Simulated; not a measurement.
Single-point calculation, with input and output: W3CS6O

System: W3CS6O (slab, 11 atoms in the cell).
Method: DFT, PBEsol, plane waves, PAW, no spin polarisation.

The structure derives from an entry of the Crystallography Open Database. Figures and captions count atoms from 1; the log counts them from 0 in places.

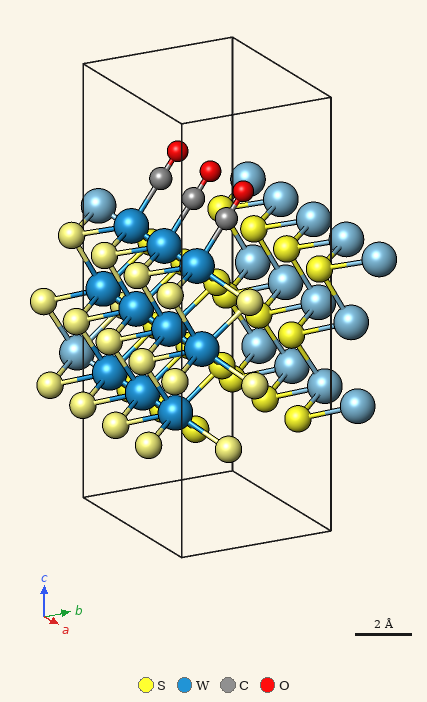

**Figure 1.** The structure (ball-and-stick view of the 3 × 1 repeat of the cell, with the vacuum cut short, seen slightly off an axis; neighbours outside the cell are drawn fainter).

**Input**
```yaml
crystal:
  lattice:
    - [3.1476068056, 0.0, 0.0]
    - [-1.5738034028, 6.4349390149, 0.0]
    - [0.0, 0.0, 26.6679716457]
  atoms:
    - { symbol: S, position: [0.1414535898, 0.2829071797, 0.3187344022] }
    - { symbol: S, position: [0.9004252595, 0.800850519, 0.335325353] }
    - { symbol: W, position: [0.5308948236, 0.0617896472, 0.3607616212] }
    - { symbol: S, position: [0.6713612263, 0.3427224527, 0.4199267807] }
    - { symbol: S, position: [0.430332896, 0.860665792, 0.4365177314] }
    - { symbol: W, position: [0.0610542578, 0.1219139763, 0.4620650438] }
    - { symbol: S, position: [0.206074262, 0.4102064987, 0.5204503172] }
    - { symbol: S, position: [0.9662571343, 0.9306172626, 0.5409193255] }
    - { symbol: W, position: [0.5968798231, 0.1920354004, 0.562058975] }
    - { symbol: C, position: [0.6925201228, 0.3675677335, 0.6241599579] }
    - { symbol: O, position: [0.7461689382, 0.4688115895, 0.6599640558] }
basis:
  ecutwfc: 420
kpoints:
  mp_grid: { grid: [9, 4, 1] }
hamiltonian:
  xc: pbesol
scf:
  occupations: { method: gaussian, width: 0.05 }
  initial_density: { chi_scale: 0.1 }
output:
  forces: true
  eigenvalues: true
efield:
  axis: 3
  dipole_correction: true
  ramp_width: 0.04
```

Run as:
```bash
dft run input.yaml --threads 2 --pin off --max-ram 5120MiB --backend cpu --events-out ev --progress --plain --runs-dir out
```

**What the program printed**
```
Engine: dft, aarch64-unknown-linux-gnu
Pseudopotentials: kind: paw
Pseudopotential: S, paw, valence charge 6, recommended cutoff 420 eV (normal), S.paw
Pseudopotential: W, paw, valence charge 14, recommended cutoff 420 eV (normal), W.paw
Pseudopotential: C, paw, valence charge 4, recommended cutoff 420 eV (normal), C.paw
Pseudopotential: O, paw, valence charge 6, recommended cutoff 420 eV (normal), O.paw
Functional definition: PBEsol
  exchange = pbesol_x
  correlation = pbesol_c
Crystal: 11 atoms, lattice volume = 540.151 Å³
Basis set: ecut = 420 eV, 10521 PW (Γ), exchange–correlation on 48×90×360 points (8 copies of the dense FFT grid, shifted against one another)
Bands: 55, of which v1, the nominal top of the filled ones, is band 44 counted from 1 (43 counted from 0)
Symmetry: 1 space group operations
Space group: P1 (ITA 1), of the structure as read, at distance tolerance 8.1e-5 Å
k-points: 19 of 36 (time reversal used)
Non-local potential: S, projectors of the file, l = 0: 2, l = 1: 2, l = 2: 2
Non-local potential: W, projectors of the file, l = 0: 3, l = 1: 2, l = 2: 2, l = 3: 1
Non-local potential: C, projectors of the file, l = 0: 2, l = 1: 2, l = 2: 1
Non-local potential: O, projectors of the file, l = 0: 2, l = 1: 2, l = 2: 1
PAW form: soft (Blöchl's): semilocal exchange-correlation on the pseudo side does not see the compensation charge
PAW frozen core: S, regenerated for the run's functional, and the local potential with it (the file was generated under x = pbe(κ = 0.804, μ = 0.2195149727645171), c = pbe(β = 0.06672455060314922))
PAW frozen core: W, regenerated for the run's functional, and the local potential with it (the file was generated under x = pbe(κ = 0.804, μ = 0.2195149727645171), c = pbe(β = 0.06672455060314922))
PAW frozen core: C, regenerated for the run's functional, and the local potential with it (the file was generated under x = pbe(κ = 0.804, μ = 0.2195149727645171), c = pbe(β = 0.06672455060314922))
PAW frozen core: O, regenerated for the run's functional, and the local potential with it (the file was generated under x = pbe(κ = 0.804, μ = 0.2195149727645171), c = pbe(β = 0.06672455060314922))
PAW one-centre angular grid: S, 110 points (default); XC on 64 Gauss nodes
PAW one-centre angular grid: W, 590 points (default); XC on 64 Gauss nodes
PAW one-centre angular grid: C, 110 points (default); XC on 64 Gauss nodes
PAW one-centre angular grid: O, 110 points (default); XC on 64 Gauss nodes
Initial density: superposition of atomic densities (chi_scale 0.1, normalization cell, long waves kept whole (reshape's long-wave potential 3.35 eV rms))
Initial wavefunctions: pseudopotential atomic-orbital guess
Functional: x = pbesol(κ = 0.804, μ = 0.12345679012345678), c = pbesol(β = 0.046)
SCF iter   1: F=—  HF=-36961.905049 eV  |F-HF|=—  |Δ(HF+E_count)|=         —  Δρ=1.67e-1  dr2=2.10e3  ethr=3.10e-3  p=-1.841 e·Å  D=-6.17e-1 V/Å  ΔV_dip=16.45 eV  dr2_dipole=8.78e2  V_vac-E_F(+/−)=18.19/1.74 eV  ⟨swp⟩=15.3  Hψ=8009  notcnv=0  defer=18
efield: sawtooth ramp at fractional position 0.9693 (placed from the atoms, in the widest stretch of the axis that holds none; the zero of the levels goes with the place), width 0.0400; the density the first Hamiltonian is built on has a dipole p = -1.841 e·Å; the dipole correction subtracts the counter field D = -6.17e-1 V/Å, which shifts the + side's vacuum level by +16.45 eV against the − side's; the planar-averaged density in the ramp window peaks in size at 2.9e-6 e/Å³
preconditioner: auto → LDOS  [insulator: Δε(μ)=0.067 eV  Ē_g=9.433 eV  σ=0.050 eV  W_gap=0.51  n_scr=56 (ndim 8)  ℏωp=12.8 eV  f_vac=0.589  D(μ)=5.80/eV (n_scr^D=28)  ε∞_Penn≈2.8  β→1.0]
SCF iter   2: F=—  HF=-45910.474227 eV  |F-HF|=—  |Δ(HF+E_count)|=    8.95e3  Δρ=7.05e-1  dr2=9.96e4  ethr=3.10e-3  p=16.323 e·Å  D=5.47e0 V/Å  ΔV_dip=-145.83 eV  dr2_dipole=9.17e4  V_vac-E_F(+/−)=-19.01/126.81 eV  ⟨swp⟩=38.7  Hψ=38514  notcnv=0  defer=177  recentre
SCF iter   3: F=—  HF=-36966.009660 eV  |F-HF|=—  |Δ(HF+E_count)|=    8.94e3  Δρ=1.44e-1  dr2=2.37e3  ethr=3.10e-3  p=0.082 e·Å  D=2.75e-2 V/Å  ΔV_dip=-0.73 eV  dr2_dipole=6.29e2  V_vac-E_F(+/−)=10.65/11.31 eV  ⟨swp⟩=23.7  Hψ=25247  notcnv=0  defer=84
SCF iter   4: F=—  HF=-36908.163753 eV  |F-HF|=—  |Δ(HF+E_count)|=    5.78e1  Δρ=6.80e-2  dr2=3.37e2  ethr=3.10e-3  p=-2.755 e·Å  D=-9.23e-1 V/Å  ΔV_dip=24.61 eV  dr2_dipole=4.61e1  V_vac-E_F(+/−)=32.83/8.31 eV  ⟨swp⟩=14.4  Hψ=7174  notcnv=0  defer=98
SCF iter   5: F=—  HF=-36904.613704 eV  |F-HF|=—  |Δ(HF+E_count)|=    3.55e0  Δρ=2.97e-2  dr2=2.47e1  ethr=3.10e-3  p=-4.207 e·Å  D=-1.41e0 V/Å  ΔV_dip=37.58 eV  dr2_dipole=1.74e1  V_vac-E_F(+/−)=43.27/5.87 eV  ⟨swp⟩=13.1  Hψ=5563  notcnv=0  defer=135
SCF iter   6: F=—  HF=-36901.177570 eV  |F-HF|=—  |Δ(HF+E_count)|=    3.44e0  Δρ=2.47e-2  dr2=1.19e1  ethr=3.10e-3  p=-3.835 e·Å  D=-1.28e0 V/Å  ΔV_dip=34.26 eV  dr2_dipole=1.04e1  V_vac-E_F(+/−)=40.49/6.41 eV  ⟨swp⟩=9.9  Hψ=3225  notcnv=0  defer=101
SCF iter   7: F=—  HF=-36896.489067 eV  |F-HF|=—  |Δ(HF+E_count)|=    4.69e0  Δρ=2.64e-2  dr2=2.96e1  ethr=3.10e-3  p=-2.766 e·Å  D=-9.27e-1 V/Å  ΔV_dip=24.71 eV  dr2_dipole=1.46e0  V_vac-E_F(+/−)=31.00/6.44 eV  ⟨swp⟩=10.6  Hψ=3924  notcnv=0  defer=108
SCF iter   8: F=—  HF=-36894.066173 eV  |F-HF|=—  |Δ(HF+E_count)|=    2.42e0  Δρ=1.85e-2  dr2=6.58e0  ethr=3.10e-3  p=-2.182 e·Å  D=-7.31e-1 V/Å  ΔV_dip=19.49 eV  dr2_dipole=1.30e0  V_vac-E_F(+/−)=25.62/6.25 eV  ⟨swp⟩=6.2  Hψ=2341  notcnv=0  defer=87
SCF iter   9: F=—  HF=-36891.857473 eV  |F-HF|=—  |Δ(HF+E_count)|=    2.21e0  Δρ=2.12e-2  dr2=1.92e1  ethr=3.10e-3  p=-1.041 e·Å  D=-3.49e-1 V/Å  ΔV_dip=9.30 eV  dr2_dipole=3.06e0  V_vac-E_F(+/−)=15.64/6.42 eV  ⟨swp⟩=6.6  Hψ=2402  notcnv=0  defer=69  recentre
SCF iter  10: F=—  HF=-36891.873992 eV  |F-HF|=—  |Δ(HF+E_count)|=   1.65e-2  Δρ=1.46e-2  dr2=3.77e0  ethr=3.10e-3  p=-1.427 e·Å  D=-4.78e-1 V/Å  ΔV_dip=12.75 eV  dr2_dipole=1.41e0  V_vac-E_F(+/−)=18.93/6.26 eV  ⟨swp⟩=5.3  Hψ=1796  notcnv=0  defer=106
SCF iter  11: F=—  HF=-36890.210288 eV  |F-HF|=—  |Δ(HF+E_count)|=    1.66e0  Δρ=1.26e-2  dr2=6.14e0  ethr=3.10e-3  p=0.239 e·Å  D=8.00e-2 V/Å  ΔV_dip=-2.13 eV  dr2_dipole=2.74e0  V_vac-E_F(+/−)=4.29/6.42 eV  ⟨swp⟩=4.7  Hψ=2104  notcnv=0  defer=60
SCF iter  12: F=—  HF=-36890.013627 eV  |F-HF|=—  |Δ(HF+E_count)|=   1.97e-1  Δρ=3.82e-3  dr2=2.89e-1  ethr=3.10e-3  p=0.134 e·Å  D=4.49e-2 V/Å  ΔV_dip=-1.20 eV  dr2_dipole=1.04e-1  V_vac-E_F(+/−)=5.11/6.31 eV  ⟨swp⟩=3.9  Hψ=1187  notcnv=0  defer=68
SCF iter  13: F=—  HF=-36890.000648 eV  |F-HF|=—  |Δ(HF+E_count)|=   1.30e-2  Δρ=2.25e-3  dr2=2.62e-1  ethr=3.29e-4  p=0.116 e·Å  D=3.88e-2 V/Å  ΔV_dip=-1.03 eV  dr2_dipole=1.06e-1  V_vac-E_F(+/−)=5.27/6.31 eV  ⟨swp⟩=6.8  Hψ=1800  notcnv=0  defer=57
SCF iter  14: F=—  HF=-36889.997080 eV  |F-HF|=—  |Δ(HF+E_count)|=   3.57e-3  Δρ=8.70e-4  dr2=3.83e-2  ethr=2.98e-4  p=0.113 e·Å  D=3.80e-2 V/Å  ΔV_dip=-1.01 eV  dr2_dipole=1.65e-2  V_vac-E_F(+/−)=5.28/6.29 eV  ⟨swp⟩=2.3  Hψ=1077  notcnv=0  defer=47
SCF iter  15: F=—  HF=-36889.995802 eV  |F-HF|=—  |Δ(HF+E_count)|=   1.28e-3  Δρ=3.21e-4  dr2=1.68e-3  ethr=4.35e-5  p=0.105 e·Å  D=3.52e-2 V/Å  ΔV_dip=-0.94 eV  dr2_dipole=1.05e-4  V_vac-E_F(+/−)=5.34/6.28 eV  ⟨swp⟩=2.0  Hψ=1068  notcnv=0  defer=48
SCF iter  16: F=—  HF=-36889.995802 eV  |F-HF|=—  |Δ(HF+E_count)|=   7.94e-8  Δρ=1.53e-4  dr2=5.45e-4  ethr=1.91e-6  p=0.101 e·Å  D=3.40e-2 V/Å  ΔV_dip=-0.91 eV  dr2_dipole=1.57e-4  V_vac-E_F(+/−)=5.37/6.28 eV  ⟨swp⟩=3.0  Hψ=1619  notcnv=0  defer=47
SCF iter  17: F=—  HF=-36889.995798 eV  |F-HF|=—  |Δ(HF+E_count)|=   4.35e-6  Δρ=7.14e-5  dr2=8.94e-5  ethr=6.19e-7  p=0.102 e·Å  D=3.42e-2 V/Å  ΔV_dip=-0.91 eV  dr2_dipole=1.04e-5  V_vac-E_F(+/−)=5.36/6.28 eV  ⟨swp⟩=2.1  Hψ=1238  notcnv=0  defer=46
SCF iter  18: F=—  HF=-36889.995636 eV  |F-HF|=—  |Δ(HF+E_count)|=   1.62e-4  Δρ=4.32e-5  dr2=2.67e-5  ethr=1.02e-7  p=0.102 e·Å  D=3.43e-2 V/Å  ΔV_dip=-0.92 eV  dr2_dipole=1.88e-6  V_vac-E_F(+/−)=5.36/6.28 eV  ⟨swp⟩=2.2  Hψ=1335  notcnv=0  defer=46
SCF iter  19: F=—  HF=-36889.995635 eV  |F-HF|=—  |Δ(HF+E_count)|=   1.57e-6  Δρ=2.40e-5  dr2=1.07e-5  ethr=3.03e-8  p=0.102 e·Å  D=3.43e-2 V/Å  ΔV_dip=-0.92 eV  dr2_dipole=1.31e-6  V_vac-E_F(+/−)=5.36/6.28 eV  ⟨swp⟩=2.4  Hψ=1452  notcnv=0  defer=46
SCF iter  20: F=—  HF=-36889.995634 eV  |F-HF|=—  |Δ(HF+E_count)|=   1.07e-6  Δρ=9.18e-6  dr2=1.03e-6  ethr=1.21e-8  p=0.102 e·Å  D=3.43e-2 V/Å  ΔV_dip=-0.92 eV  dr2_dipole=1.28e-8  V_vac-E_F(+/−)=5.36/6.28 eV  ⟨swp⟩=1.4  Hψ=1036  notcnv=0  defer=46
SCF iter  21: F=—  HF=-36889.995634 eV  |F-HF|=—  |Δ(HF+E_count)|=   3.77e-7  Δρ=3.14e-6  dr2=1.32e-7  ethr=1.17e-9  p=0.102 e·Å  D=3.43e-2 V/Å  ΔV_dip=-0.92 eV  dr2_dipole=9.17e-9  V_vac-E_F(+/−)=5.36/6.28 eV  ⟨swp⟩=2.2  Hψ=1443  notcnv=0  defer=45
SCF iter  22: F=-36889.995634 eV  HF=-36889.995634 eV  |F-HF|=9.56e-9  |Δ(HF+E_count)|=   1.72e-7  Δρ=1.33e-6  dr2=3.55e-8  ethr=1.14e-10  p=0.102 e·Å  D=3.43e-2 V/Å  ΔV_dip=-0.92 eV  dr2_dipole=5.60e-9  V_vac-E_F(+/−)=5.36/6.28 eV  ⟨swp⟩=25.8  Hψ=8126  notcnv=0
SCF 1 converged in 22 iterations: F = -36889.995634 eV  dr2 = 3.55e-8
  greatest PAW one-centre occupation: 1.000 electrons in one spin orbital (limit 2), on the W atom at site 2 (counted from 0), in its partial waves of l = 0
```

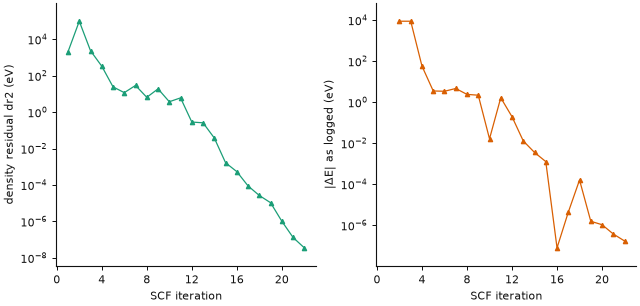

**Figure 2.** Convergence of the self-consistent field: density residual dr2 and size of the energy change against the SCF iteration. The residual falls unevenly and jumps up by a factor of two or more 3 times on the way down.

```
SCF converged after 22 iterations
Free energy (F): -36889.995634 eV
Harris-Foulkes:  -36889.995634 eV  (|F-HF|=9.56e-9)
Internal energy: -36889.988961 eV  (E = F + TS)
E sigma→0 (E₀):  -36889.992298 eV
Entropy (-TS):   -0.006673 eV (-0.607 meV/atom)
Fermi energy:    -0.345722 eV
Dipole field:    D = 0.034274 V/Å  (p = 0.102311 e·Å, saw-weighted, corrected)
Work function:   Φ+ = 5.3613 eV   Φ− = 6.2754 eV
Levels:          The Fermi level and band energies are counted from a zero that moves with the ramp; work functions are not
--- Per-component energies (eV) ---
  E_band       = -1558.034723
  E_kinetic    = 2248.136541
  E_local      = -70487.776952  (includes V_loc(G=0)·N_el)
  E_nonlocal   = 259.057044
  E_hartree    = 34129.901397
  E_xc         = -1487.023393
  E_vxc        = -1384.742504  (∫ρ·V_xc dr)
  E_paw        = -29060.798947  (= ΣΔE_a)
  E_vpaw       = -454.163015  (= ΣTr[D̂ρ^β])
  E_aug_tail   = 0.002251  (compensation charges beyond the density's cutoff)
  E_efield     = 0.001753  (sawtooth field / dipole correction)
  E_vefield    = 1.636565  (∫n·V_field dr)
  E_ewald      = 27507.417883
  E_core_change = 1.093461  (= ΣΔE_core)
  E_smearing   = -0.006673  (= −TS)
  E_closure    = 0.000000  (closes the sum)
  Σ components = -36889.995634   (vs F -36889.995634, Δ=0.00e0)
--- Forces (eV/Å), atoms counted from 1 ---
  atom   1  S      0.00147052    -0.68893843     0.18089251
  atom   2  S     -0.00220405     0.80097764    -0.17219134
  atom   3  W      0.00214327    -0.18578126    -0.10987698
  atom   4  S      0.00641792    -0.04803428     0.01835580
  atom   5  S     -0.00264753     0.12121396     0.08770344
  atom   6  W     -0.00228795     0.00188127     0.00012198
  atom   7  S     -0.00066410     0.00163978    -0.00839772
  atom   8  S     -0.00239965    -0.00291768     0.00123329
  atom   9  W      0.00537669     0.00208657     0.00559882
  atom  10  C     -0.00531034    -0.00320408    -0.00317857
  atom  11  O      0.00010515     0.00105721    -0.00012675
  max |Σ_I F_I| component: 1.34e-4 eV/Å
--- Band table (eV; the first three rows and the last of 19) ---
  k-point 0: bands = ["-74.4787", "-74.4679", "-74.4273", "-38.9323", "-38.8229", "-38.8030", "-38.7600", "-38.6725", "-38.6720", "-38.6567", "-38.6221", "-38.4445", "-23.9363", "-15.2466", "-14.2942", "-13.6234", "-13.2417", "-12.9685", "-11.9675", "-9.7339", "-7.3561", "-7.0499", "-6.8488", "-6.6339", "-6.1542", "-5.8490", "-5.4555", "-5.2455", "-4.4744", "-3.8901", "-3.8289", "-3.2740", "-3.2141", "-3.1021", "-2.3758", "-2.3287", "-2.3160", "-2.2185", "-1.5429", "-1.3865", "-1.2362", "-1.0638", "-1.0631", "-0.6128", "-0.2321", "1.0116", "1.7701", "1.9126", "2.2050", "2.4524", "2.7266", "2.7479", "2.8840", "3.0691", "3.5757"]
  k-point 1: bands = ["-74.4787", "-74.4679", "-74.4273", "-38.9323", "-38.8229", "-38.8030", "-38.7600", "-38.6726", "-38.6721", "-38.6567", "-38.6221", "-38.4445", "-23.9363", "-15.1828", "-14.2424", "-13.7398", "-13.3066", "-12.9237", "-12.0592", "-9.7354", "-7.2619", "-7.0359", "-6.6790", "-6.5332", "-6.1541", "-5.6547", "-5.3868", "-5.2556", "-4.4294", "-3.9977", "-3.8689", "-3.2413", "-3.2121", "-3.0945", "-2.9411", "-2.5908", "-2.3562", "-2.2081", "-1.8753", "-1.4356", "-1.1333", "-1.1029", "-0.8599", "-0.5080", "-0.2599", "0.9794", "1.9186", "2.1337", "2.1596", "2.4566", "2.6857", "2.7056", "2.9282", "3.0787", "3.4161"]
  k-point 2: bands = ["-74.4787", "-74.4679", "-74.4273", "-38.9323", "-38.8229", "-38.8030", "-38.7600", "-38.6726", "-38.6721", "-38.6567", "-38.6221", "-38.4445", "-23.9363", "-15.1090", "-14.1828", "-13.8633", "-13.3835", "-12.8642", "-12.1607", "-9.7368", "-7.2230", "-7.0243", "-6.5322", "-6.2600", "-6.1539", "-5.5196", "-5.2928", "-5.1844", "-4.4105", "-4.2138", "-3.8469", "-3.4976", "-3.2110", "-3.1967", "-3.0858", "-2.7643", "-2.3855", "-2.2571", "-2.1967", "-1.3939", "-1.1421", "-1.0376", "-0.8141", "-0.5241", "-0.2188", "0.9490", "2.1189", "2.1790", "2.3178", "2.3824", "2.6313", "2.6652", "2.9676", "3.1311", "3.2076"]
  k-point 18: bands = ["-74.4643", "-74.4623", "-74.4185", "-38.9475", "-38.9390", "-38.7895", "-38.7797", "-38.7550", "-38.7269", "-38.7264", "-38.6551", "-38.6420", "-23.8271", "-13.5941", "-13.2917", "-13.1875", "-12.9524", "-11.8777", "-11.7601", "-9.4500", "-7.5195", "-7.3093", "-6.7612", "-6.6685", "-6.3212", "-5.8774", "-5.5533", "-5.4466", "-5.2791", "-4.9034", "-4.7061", "-4.4659", "-4.0511", "-3.8873", "-3.2307", "-3.1910", "-2.7893", "-2.7086", "-2.4953", "-2.0424", "-1.6043", "-0.8992", "-0.7519", "-0.3267", "-0.0739", "0.3765", "1.8264", "2.0380", "2.5532", "2.7354", "2.9291", "3.1073", "3.4586", "3.5987", "3.8903"]
```

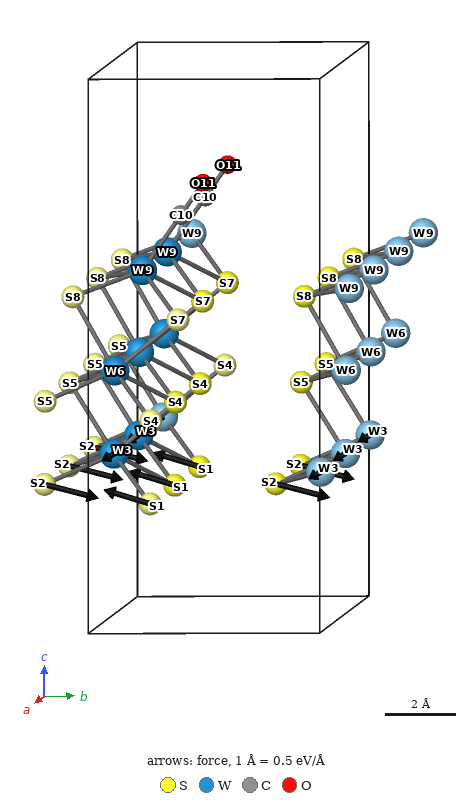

**Figure 3.** Forces on the atoms as black arrows (ball-and-stick view of the 2 × 1 repeat of the cell, with the vacuum cut short, seen slightly off an axis; neighbours outside the cell are drawn fainter; atoms are numbered from 1 in the order of the input); the smallest are left out. The largest act on S2 (0.82 eV/Å); S1 (0.71 eV/Å). The geometry is not a stationary point of this energy.

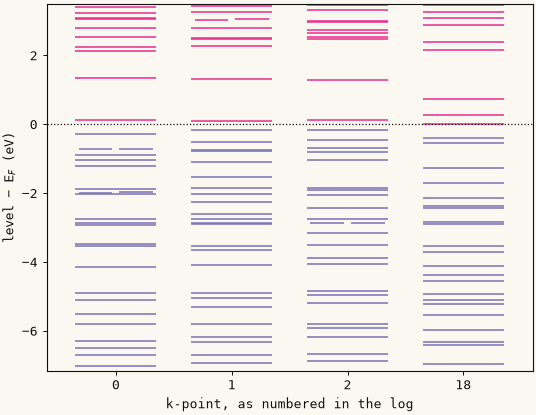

**Figure 4.** Kohn–Sham levels near the Fermi level (dotted) at the few k-points that the log prints; levels within 0.02 eV of each other stand side by side. The system is metallic on the full mesh.

**Results in brief**

```json
{"quantity": "outcome", "value": "converged"}
{"quantity": "electrons treated", "value": "88"}
{"quantity": "free energy", "value": "−36889.9956 eV"}
{"quantity": "Fermi energy", "value": "−0.346 eV"}
{"quantity": "gap on the k-point mesh", "value": "none (metallic)"}
{"quantity": "largest force (length of the vector)", "value": "0.819 eV/Å"}
{"quantity": "hardware", "value": "2 threads of Arm Neoverse V2, 128 GiB of memory available, shared host"}
{"quantity": "wall time", "value": "1.8 min (CPU time 3.6 min)"}
{"quantity": "peak memory", "value": "0.9 GiB"}
```

**Notes**

Settings chosen away from the usual ones: scf.initial_density.chi_scale set to 0.1. Spin–orbit coupling is left out, which matters for W.
